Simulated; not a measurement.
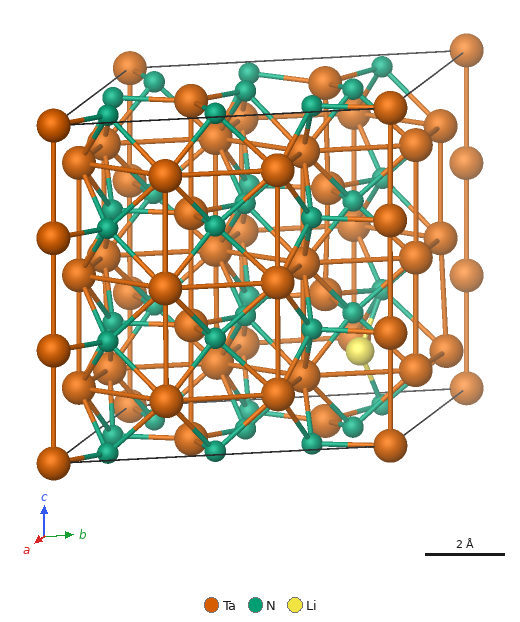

**Figure 1.** The structure (ball-and-stick view of the cell of the calculation, seen slightly off an axis). An atom can appear more than once, as a periodic image.

## Single-point calculation of LiTa27N27 (charge +1) (part 1 of 2)

- system: LiTa27N27 (defect cell, 55 atoms in the cell, total charge +1)
- method: DFT PBE, scalar-relativistic, plane waves, PAW, spin-polarised

The structure derives from an entry of the Crystallography Open Database.

The input:
```yaml
crystal:
  lattice:
    - [7.7865, 4.495538, 0.0]
    - [-7.7865, 4.495538, 0.0]
    - [0.0, 0.0, 8.724]
  atoms:
    - { symbol: Ta, position: [-0.001235095, 0.0008967794, -0.0003142939] }
    - { symbol: Ta, position: [-0.001262158, 0.0009013976, 0.3337398377] }
    - { symbol: Ta, position: [-0.0005176888, 0.0002442543, 0.6667121158] }
    - { symbol: Ta, position: [0.341314444, 0.6584089571, -0.0206542343], spin: 0.2 }
    - { symbol: Ta, position: [0.3412855637, 0.6584076365, 0.3541714619], spin: 0.2 }
    - { symbol: Ta, position: [0.334319097, 0.6654496917, 0.666749195] }
    - { symbol: Ta, position: [0.665757419, 0.3338551466, -0.0010819371] }
    - { symbol: Ta, position: [0.6657152594, 0.3338471008, 0.3344290164] }
    - { symbol: Ta, position: [0.6663675884, 0.3333324601, 0.666669765] }
    - { symbol: Ta, position: [0.3325917234, 0.3357757863, 0.1667308488] }
    - { symbol: Ta, position: [0.3327788602, 0.3313140997, 0.501368208] }
    - { symbol: Ta, position: [0.3328038106, 0.3313243812, 0.832083845] }
    - { symbol: Ta, position: [0.6637578362, 0.000135672, 0.1667261389] }
    - { symbol: Ta, position: [0.6674554556, 0.0013620676, 0.5003042603] }
    - { symbol: Ta, position: [0.6674783187, 0.0013702208, 0.8331495638] }
    - { symbol: Ta, position: [-0.0180743773, 0.6632387292, 0.1667258762], spin: 0.2 }
    - { symbol: Ta, position: [0.0001844513, 0.6662083232, 0.5006913472] }
    - { symbol: Ta, position: [0.000210856, 0.6662131395, 0.8327609907] }
    - { symbol: Ta, position: [0.3363570151, 1.0174632945, 0.1667261907], spin: 0.2 }
    - { symbol: Ta, position: [0.3334740024, 0.9994163481, 0.5006902153] }
    - { symbol: Ta, position: [0.3334785472, 0.999407846, 0.8327631347] }
    - { symbol: Ta, position: [0.6638038202, 0.6670540478, 0.1667271988] }
    - { symbol: Ta, position: [0.6682746657, 0.6668652916, 0.5013798613] }
    - { symbol: Ta, position: [0.6682749896, 0.6668470195, 0.8320750789] }
    - { symbol: Ta, position: [-0.0004003132, 0.336031154, 0.1667309139] }
    - { symbol: Ta, position: [-0.0016344569, 0.3322949474, 0.5003046966] }
    - { symbol: Ta, position: [-0.0016281143, 0.3322829107, 0.8331473956] }
    - { symbol: "N", position: [0.2036413975, 0.7959985206, -0.0033347491], spin: 0.2 }
    - { symbol: "N", position: [0.2036126999, 0.7959952781, 0.3368082511], spin: 0.2 }
    - { symbol: "N", position: [0.2024614363, 0.7971877797, 0.6667198355] }
    - { symbol: "N", position: [0.5343591416, 0.4652704785, -0.000961509] }
    - { symbol: "N", position: [0.5343450147, 0.4652786082, 0.3344494437] }
    - { symbol: "N", position: [0.5352062912, 0.4644452141, 0.6667273838] }
    - { symbol: "N", position: [0.8676163636, 0.1321072582, 0.0014056583] }
    - { symbol: "N", position: [0.8675964273, 0.1321090388, 0.3320609233] }
    - { symbol: "N", position: [0.8682453106, 0.1314904191, 0.6667172161] }
    - { symbol: "N", position: [0.2611687285, 0.132742508, -0.0030671217] }
    - { symbol: "N", position: [0.2611441389, 0.132727385, 0.3365170714] }
    - { symbol: "N", position: [0.2615484471, 0.1295103191, 0.6667334946] }
    - { symbol: "N", position: [0.5988802777, 0.7992916775, -0.0023739809] }
    - { symbol: "N", position: [0.5988511465, 0.7992816569, 0.335811472] }
    - { symbol: "N", position: [0.5985005562, 0.7994474279, 0.66672676] }
    - { symbol: "N", position: [-0.0727008783, 0.4648294571, -0.0004411894] }
    - { symbol: "N", position: [-0.0727344641, 0.4648139045, 0.3339103281] }
    - { symbol: "N", position: [-0.0712749401, 0.464303669, 0.6667458657] }
    - { symbol: "N", position: [0.2004196804, 0.4008293613, -0.0023510139] }
    - { symbol: "N", position: [0.2004116208, 0.4008324174, 0.3357940969] }
    - { symbol: "N", position: [0.200273111, 0.4012361237, 0.6667216864] }
    - { symbol: "N", position: [0.5348230329, 0.0722998574, -0.000422963] }
    - { symbol: "N", position: [0.5348210242, 0.0722952454, 0.3339014584] }
    - { symbol: "N", position: [0.5354034363, 0.0709681199, 0.6667416823] }
    - { symbol: "N", position: [0.8668445863, 0.7384997003, -0.0030974169] }
    - { symbol: "N", position: [0.8668337822, 0.7384996308, 0.3365451106] }
    - { symbol: "N", position: [0.8701323071, 0.7381656452, 0.6667290125] }
    - { symbol: Li, position: [0.2563175495, 0.742703631, 0.1667477789], spin: 0.2 }
magnetization:
  spin_polarized: true
total_charge: 1
basis:
  ecutwfc: 420
  fft_grid_basis: typed
kpoints:
  mp_grid: { grid: [3, 3, 2] }
hamiltonian:
  xc: pbe
  pseudopotentials: { kind: paw }
scf:
  occupations: { method: gaussian, width: 0.05 }
output:
  forces: true
  stress: false
  eigenvalues: true
  bader: true
  write_density: true
  volumetric_format: npy
  populations: true
```

Hardware: 8 threads of Arm Neoverse V2, 24 GiB of memory available, shared host.

Run as:
```bash
dft run input.yaml --threads 8 --pin off --max-ram 16384MiB --backend cpu --events-out ev --progress --plain --runs-dir out
```

Output:
```
Engine: dft, aarch64-unknown-linux-gnu
Pseudopotentials: kind: paw
Pseudopotential: Ta, paw, valence charge 13, recommended cutoff 420 eV (normal), Ta.paw
Pseudopotential: N, paw, valence charge 5, recommended cutoff 420 eV (normal), N.paw
Pseudopotential: Li, paw, valence charge 3, recommended cutoff 420 eV (normal), Li.paw
Functional definition: PBE
  parameter kappa = 0.804
  parameter beta = 0.06672455060314922
  exchange = pbe_x(kappa = kappa, mu = beta*pi^2/3)
  correlation = pbe_c(beta = beta)
Crystal: 55 atoms, lattice volume = 610.759 Å³
Basis set: ecut = 420 eV, 11873 PW (Γ), exchange–correlation on 128×128×120 points (8 copies of the dense FFT grid, shifted against one another)
Bands: 300, of which v1, the nominal top of the filled ones, is band 244 counted from 1 (243 counted from 0)
Symmetry: 1 space group operations
Space group: P1 (ITA 1), of the structure as read, at distance tolerance 8.5e-5 Å
Magnetic group: BNS 1.1 (UNI 1), of the structure as read, at distance tolerance 8.5e-5 Å
k-points: 10 of 18 (time reversal used)
Non-local potential: Ta, projectors of the file, l = 0: 3, l = 1: 2, l = 2: 2, l = 3: 1
Non-local potential: N, projectors of the file, l = 0: 2, l = 1: 2, l = 2: 1
Non-local potential: Li, projectors of the file, l = 0: 3, l = 1: 2, l = 2: 1
PAW form: soft (Blöchl's): semilocal exchange-correlation on the pseudo side does not see the compensation charge
PAW one-centre angular grid: Ta, 590 points (default); XC on 64 Gauss nodes
PAW one-centre angular grid: N, 110 points (default); XC on 64 Gauss nodes
PAW one-centre angular grid: Li, 110 points (default); XC on 64 Gauss nodes
Initial density: superposition of atomic densities (chi_scale 0.1, normalization cell, long waves kept (reshape's long-wave potential 0.06 eV rms))
Starting moments: Σ|m| = 1.4 μB on 7 of 55 sites
Initial wavefunctions: pseudopotential atomic-orbital guess
Functional: x = pbe(κ = 0.804, μ = 0.2195149727645171), c = pbe(β = 0.06672455060314922)
SCF iter   1: F=—  HF=-278819.247844 eV  |F-HF|=—  |Δ(HF+E_count)|=         —  Δρ=3.66e-2 (↑3.63e-2 ↓3.66e-2)  dr2=4.33e1  dr2_m=6.96e-2  M=0.110 μB ∫|m|=0.213 μB  β_m=0.30  ethr=3.10e-3  ⟨swp⟩=5.9  Hψ=22520  notcnv=0  defer=272
Mixer restart at iter 1: flushing history
preconditioner: auto → Kerker (q_TF=auto, 2.628 Å⁻¹)  [metal: Δε(μ)=0.022 eV  Ē_g=9.952 eV  σ=0.050 eV  W_gap=0.25  n_scr=198 (ndim 8)  ℏωp=24.7 eV  f_vac=0.000  D(μ)=9.85/eV (n_scr^D=58)]
spin=Collinear: Kerker preconditioning applied to the charge; magnetization (m = ρ↑ − ρ↓) channel mixes plain (no charge-response kernel on spin).
SCF iter   2: F=—  HF=-278817.277671 eV  |F-HF|=—  |Δ(HF+E_count)|=    1.97e0  Δρ=2.37e-2 (↑2.31e-2 ↓2.37e-2)  dr2=1.78e1  dr2_m=3.50e-2  M=0.127 μB ∫|m|=0.190 μB  β_m=0.51  ethr=3.10e-3  ⟨swp⟩=2.0  Hψ=8956  notcnv=0  defer=1002
SCF iter   3: F=—  HF=-278820.744237 eV  |F-HF|=—  |Δ(HF+E_count)|=    3.47e0  Δρ=9.06e-3 (↑8.62e-3 ↓9.06e-3)  dr2=3.63e0  dr2_m=2.92e-3  M=0.044 μB ∫|m|=0.086 μB  β_m=0.74  ethr=3.10e-3  ⟨swp⟩=2.8  Hψ=8451  notcnv=0  defer=1016
SCF iter   4: F=—  HF=-278820.681404 eV  |F-HF|=—  |Δ(HF+E_count)|=   6.28e-2  Δρ=2.13e-3 (↑2.13e-3 ↓2.11e-3)  dr2=3.25e-1  dr2_m=4.09e-5  M=0.002 μB ∫|m|=0.014 μB  β_m=0.87  ethr=7.43e-4  ⟨swp⟩=2.9  Hψ=8389  notcnv=0  defer=1012
SCF iter   5: F=—  HF=-278820.762838 eV  |F-HF|=—  |Δ(HF+E_count)|=   8.14e-2  Δρ=7.84e-4 (↑7.84e-4 ↓7.79e-4)  dr2=2.60e-2  dr2_m=9.97e-7  M=0.002 μB ∫|m|=0.004 μB  β_m=0.93  ethr=6.67e-5  ⟨swp⟩=2.0  Hψ=8034  notcnv=0  defer=1012
SCF iter   6: F=—  HF=-278820.762720 eV  |F-HF|=—  |Δ(HF+E_count)|=   1.18e-4  Δρ=3.24e-4 (↑3.21e-4 ↓3.24e-4)  dr2=3.56e-3  dr2_m=2.85e-7  M=0.001 μB ∫|m|=0.002 μB  β_m=0.92  ethr=5.33e-6  ⟨swp⟩=2.0  Hψ=10346  notcnv=0  defer=1012
SCF iter   7: F=—  HF=-278820.764240 eV  |F-HF|=—  |Δ(HF+E_count)|=   1.52e-3  Δρ=1.51e-4 (↑1.51e-4 ↓1.51e-4)  dr2=1.30e-3  dr2_m=1.56e-8  M=0.000 μB ∫|m|=0.001 μB  β_m=0.91  ethr=7.28e-7  ⟨swp⟩=2.0  Hψ=8704  notcnv=0  defer=1012
SCF iter   8: F=—  HF=-278820.764255 eV  |F-HF|=—  |Δ(HF+E_count)|=   1.56e-5  Δρ=6.68e-5 (↑6.68e-5 ↓6.67e-5)  dr2=2.68e-4  dr2_m=9.31e-9  M=0.000 μB ∫|m|=0.000 μB  β_m=0.95  ethr=2.66e-7  ⟨swp⟩=2.0  Hψ=8578  notcnv=0  defer=1012
SCF iter   9: F=—  HF=-278820.764231 eV  |F-HF|=—  |Δ(HF+E_count)|=   2.42e-5  Δρ=2.15e-5 (↑2.14e-5 ↓2.15e-5)  dr2=1.90e-5  dr2_m=2.03e-9  M=0.000 μB ∫|m|=0.000 μB  β_m=0.98  ethr=5.49e-8  ⟨swp⟩=2.0  Hψ=8482  notcnv=0  defer=1012
SCF iter  10: F=—  HF=-278820.763723 eV  |F-HF|=—  |Δ(HF+E_count)|=   5.08e-4  Δρ=7.23e-6 (↑7.23e-6 ↓7.19e-6)  dr2=2.99e-6  dr2_m=7.85e-11  M=0.000 μB ∫|m|=0.000 μB  β_m=0.99  ethr=3.90e-9  ⟨swp⟩=2.0  Hψ=9224  notcnv=0  defer=1012
SCF iter  11: F=—  HF=-278820.763723 eV  |F-HF|=—  |Δ(HF+E_count)|=   3.87e-7  Δρ=3.60e-6 (↑3.57e-6 ↓3.60e-6)  dr2=7.45e-7  dr2_m=1.40e-11  M=0.000 μB ∫|m|=0.000 μB  β_m=0.97  ethr=6.12e-10  ⟨swp⟩=2.0  Hψ=8368  notcnv=0  defer=1012
SCF iter  12: F=—  HF=-278820.763723 eV  |F-HF|=—  |Δ(HF+E_count)|=   3.24e-8  Δρ=1.62e-6 (↑1.62e-6 ↓1.61e-6)  dr2=1.11e-7  dr2_m=1.76e-12  M=0.000 μB ∫|m|=0.000 μB  β_m=0.93  ethr=1.53e-10  ⟨swp⟩=2.0  Hψ=8698  notcnv=0  defer=1012
SCF iter  13: F=-278820.763723 eV  HF=-278820.763723 eV  |F-HF|=1.39e-8  |Δ(HF+E_count)|=   7.39e-9  Δρ=5.43e-7 (↑5.43e-7 ↓5.39e-7)  dr2=1.68e-8  dr2_m=2.32e-13  M=0.000 μB ∫|m|=0.000 μB  ethr=2.05e-11  ⟨swp⟩=11.4  Hψ=27175  notcnv=0
SCF 1 converged in 13 iterations: F = -278820.763723 eV  dr2 = 1.68e-8
  greatest PAW one-centre occupation: 1.002 electrons in one spin orbital (limit 2), on the Li atom at site 54 (counted from 0), in its partial waves of l = 0
```

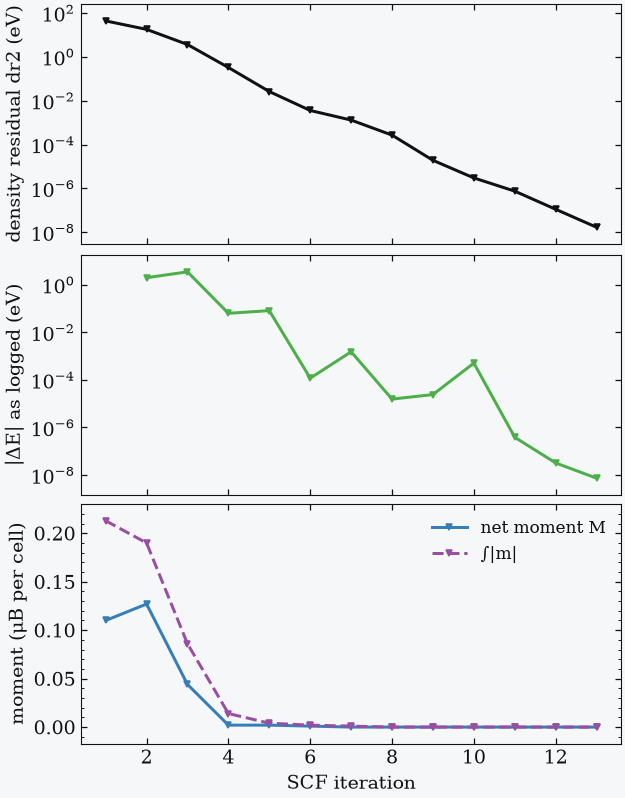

**Figure 2.** Convergence of the self-consistent field: density residual dr2, size of the energy change and magnetic moment against the SCF iteration. The residual falls at every step. The net moment goes from 0.1 to 0.0 μB per cell, and ∫|m| falls to zero.

```
WARN: the starting moments were not kept: the SCF closed with an absolute magnetisation of 1.7e-6 μB, where they sum to 1.4 μB in size (7 sites). That is at most 0.1 of that sum. Measured as dr2_m measures the in/out step, that magnetisation stands 4.7e-14 eV from none, at or under the dr2_threshold of 1.0e-7 eV: it is no larger than a step whose dr2_m would equal this threshold. The system may hold no moment; this SCF shows only that its start led to no more than that. To try another start: raise the starting moments (crystal.atoms[].spin, magnetization.per_species, magnetization.initial_magnetization, or on a non-collinear deck that types none of these the spinor_matrix: blocks that start its atoms; where the total moment is fixed, keep their sum and leave initial_magnetization as it is; typed ones take the place of any that the run laid by itself, positive ones on a crystal's lanthanoids without a Hubbard term where scf.initial_density.shell_occupations: [] is typed) or, if the notice of its spin-set hold's release reads "site moments contracting" or "site moments show no strong build", lengthen the hold (scf.mixing.spin_hold: { on: { confirm: 4 } }). Each may lead to a state that holds a moment. A second SCF, from the converged charge density, with the starting moments and any scf.initial_density.shell_occupations laid on it anew, would have followed, and was not run: the deck does not ask for one (magnetization.retry_lost_moments is false, the default). To let it run, set magnetization.retry_lost_moments: true and run the deck again, where that key's refused combinations let it; where memory then withholds it, that run's warning says so.
SCF converged after 13 iterations
Magnetization: 0.0000 μB (244.0000 up, 244.0000 down)
Absolute magnetization: 0.0000 μB (∫|ρ↑−ρ↓|, with the PAW one-centre terms)
Spin contamination: 0.0000 ħ² per cell (⟨S²⟩ above its minimum at these occupations)
Per-site moments (μB) at R_I (Å): [(7.818662216577217e-10, 0.8427018742830871), (3.2595862177939925e-9, 0.842668799830501), (2.6582312685494728e-8, 0.8417639441995427), (1.2375718612427863e-8, 0.8311076064532102), (1.3266392020433946e-8, 0.8311278493633005), (2.055046114542048e-8, 0.8466514582453113), (-7.331804646191406e-9, 0.8400574896581924), (-4.545046416883512e-9, 0.8400838990504378), (2.5864292680557333e-8, 0.8424062514416183), (4.866032367259713e-10, 0.8871187891161003), (4.199547936919049e-9, 0.8771014835964943), (3.928456896935384e-9, 0.8770838489746025), (4.8076712619486465e-9, 0.8888792346430069), (7.967371935031463e-9, 0.8866615689977408), (6.616118920635739e-9, 0.8866206233119001), (3.116979391107667e-8, 0.8675862725936403), (-2.0559676655677173e-10, 0.8863312709438425), (-2.29413109939339e-9, 0.8863861943481115), (3.203789576892011e-8, 0.8678372700646818), (3.2955968702196824e-10, 0.8863455653917901), (4.2727990632725564e-10, 0.8863580308712892), (8.576038110673696e-10, 0.8870806732479244), (4.687219294677191e-9, 0.8769913179511167), (4.420767892687807e-9, 0.8769924801250305), (5.042260844665097e-9, 0.8888751823730722), (7.801298079105084e-9, 0.8866486592773787), (7.803102319908712e-9, 0.8866269557559252), (6.228976648987659e-8, 0.7003433602961516), (6.248710070787568e-8, 0.7003136436907779), (-2.8984055398395344e-8, 0.8466514582453113), (8.674806552452442e-9, 0.844139356476033), (1.0399544787374364e-8, 0.8441011709707036), (-2.0887147887214332e-8, 0.8424062514416183), (-1.3422710482298961e-8, 0.8427018742830871), (-1.2113079600800484e-8, 0.842668799830501), (-2.868327361920346e-8, 0.8430778819182472), (-1.7863695320880415e-8, 0.8428846590213459), (-1.624439331225163e-8, 0.8428934228303949), (-2.684053504580021e-8, 0.8417639441995427), (-1.3320646583506156e-8, 0.8311076064532102), (-1.418920135365733e-8, 0.8311278493633005), (-2.4105855544223375e-8, 0.8485621828108805), (-1.1644047330326614e-8, 0.8400574896581924), (-1.0061490529954808e-8, 0.8400838990504378), (-3.2124438329626376e-8, 0.8426745754963543), (-1.726118543497014e-8, 0.8311591856418743), (-1.5892485799049735e-8, 0.8311626506580543), (-2.5950588034657e-8, 0.8486663159569751), (-1.1745685801608e-8, 0.8401011731995799), (-1.2018715868030983e-8, 0.8400888557139299), (-3.048946203089131e-8, 0.8426966689563461), (-1.5383177563397612e-8, 0.8428651552244147), (-1.546219861978786e-8, 0.842880945271544), (-2.647480138287903e-8, 0.8418018105214519), (9.635738434380959e-9, 0.7003136436907779)]
Free energy (F): -278820.763723 eV
Harris-Foulkes:  -278820.763723 eV  (|F-HF|=1.39e-8)
Internal energy: -278820.744895 eV  (E = F + TS)
E sigma→0 (E₀):  -278820.754309 eV
Entropy (-TS):   -0.018828 eV (-0.342 meV/atom)
Fermi energy:    19.723027 eV
--- Per-component energies (eV) ---
  E_band       = -1944.148367
  E_kinetic    = 13514.955360
  E_local      = -18183.880201  (includes V_loc(G=0)·N_el)
  E_nonlocal   = 1591.806854
  E_hartree    = 6179.522994
  E_xc         = -7560.716074
  E_vxc        = -7626.467289  (∫ρ·V_xc dr)
  E_paw        = -230179.949612  (= ΣΔE_a)
  E_vpaw       = -3599.617973  (= ΣTr[D̂ρ^β])
  E_aug_tail   = 0.007773  (compensation charges beyond the density's cutoff)
  E_ewald      = -44182.491989
  E_smearing   = -0.018828  (= −TS)
  E_closure    = 0.000000  (closes the sum)
  E_deformation_potential = 26.893773  (in the stress; not in F)
  Σ components = -278820.763723   (vs F -278820.763723, Δ=0.00e0)
--- Forces (eV/Å), atoms counted from 1 ---
  atom   1  Ta     0.01916953     0.00114051     0.00626711
  atom   2  Ta     0.02313140     0.00177345    -0.00321387
  atom   3  Ta    -0.03768025    -0.00379140     0.00165131
  atom   4  Ta    -0.03922997     0.00053773    -0.03143213
  atom   5  Ta    -0.03769691     0.00207810     0.02354203
  atom   6  Ta    -0.01972837    -0.00697448    -0.00197211
  atom   7  Ta    -0.00941511    -0.00025413     0.00944681
  atom   8  Ta    -0.00540596     0.00372981     0.00359699
  atom   9  Ta     0.00868204    -0.00334528     0.00714444
  atom  10  Ta     0.03136989    -0.02085931    -0.00065371
  atom  11  Ta    -0.00757360    -0.03563381     0.04475632
  atom  12  Ta    -0.00909769    -0.03764165    -0.04366205
  atom  13  Ta     0.00016375    -0.02550473     0.00054644
  atom  14  Ta     0.00175944    -0.02892293     0.07730236
  atom  15  Ta     0.00045805    -0.03081151    -0.07644035
  atom  16  Ta     0.06909717     0.04619415     0.00085729
  atom  17  Ta    -0.01104668    -0.03460220     0.06102415
  atom  18  Ta    -0.01305109    -0.03545935    -0.05912126
  atom  19  Ta     0.06622152    -0.04222534     0.00077917
  atom  20  Ta    -0.01561123     0.03441509     0.06021084
  atom  21  Ta    -0.01605147     0.03563414    -0.05832174
  atom  22  Ta     0.03249141     0.02181576     0.00015760
  atom  23  Ta    -0.00358490     0.03863584     0.04373634
  atom  24  Ta    -0.00474772     0.04083558    -0.04365269
  atom  25  Ta     0.00086692     0.02025458    -0.00054439
  atom  26  Ta     0.00275247     0.02422600     0.07590290
  atom  27  Ta     0.00224672     0.02584848    -0.07476994
  atom  28  N      0.00019957    -0.00187598     0.00152817
  atom  29  N      0.00118687    -0.00077564    -0.00191050
  atom  30  N      0.01695787     0.00031392     0.00116309
  atom  31  N      0.00769067     0.00000542    -0.00218429
  atom  32  N      0.00755231    -0.00052662    -0.00498822
  atom  33  N      0.01294722    -0.00069156    -0.00226562
  atom  34  N      0.00897503     0.00148156    -0.03743865
  atom  35  N      0.00928278     0.00195070     0.03568772
  atom  36  N      0.02755892     0.00113266     0.00073791
  atom  37  N     -0.00853733    -0.01609006     0.00968971
  atom  38  N     -0.00911582    -0.01449317    -0.00953687
  atom  39  N     -0.01569243    -0.00545556    -0.00108599
  atom  40  N      0.00186668    -0.01228531    -0.01723149
  atom  41  N      0.00215547    -0.01126895     0.02051364
  atom  42  N     -0.00816749    -0.02269195     0.00102116
  atom  43  N     -0.00567589    -0.01042269    -0.02048903
  atom  44  N     -0.00603551    -0.00902829     0.01510827
  atom  45  N     -0.01156200    -0.02247345    -0.00437065
  atom  46  N      0.00352104     0.01276745    -0.02107456
  atom  47  N      0.00322590     0.01233137     0.02405791
  atom  48  N     -0.00407237     0.02401567     0.00147066
  atom  49  N     -0.00497241     0.01264959    -0.02093333
```
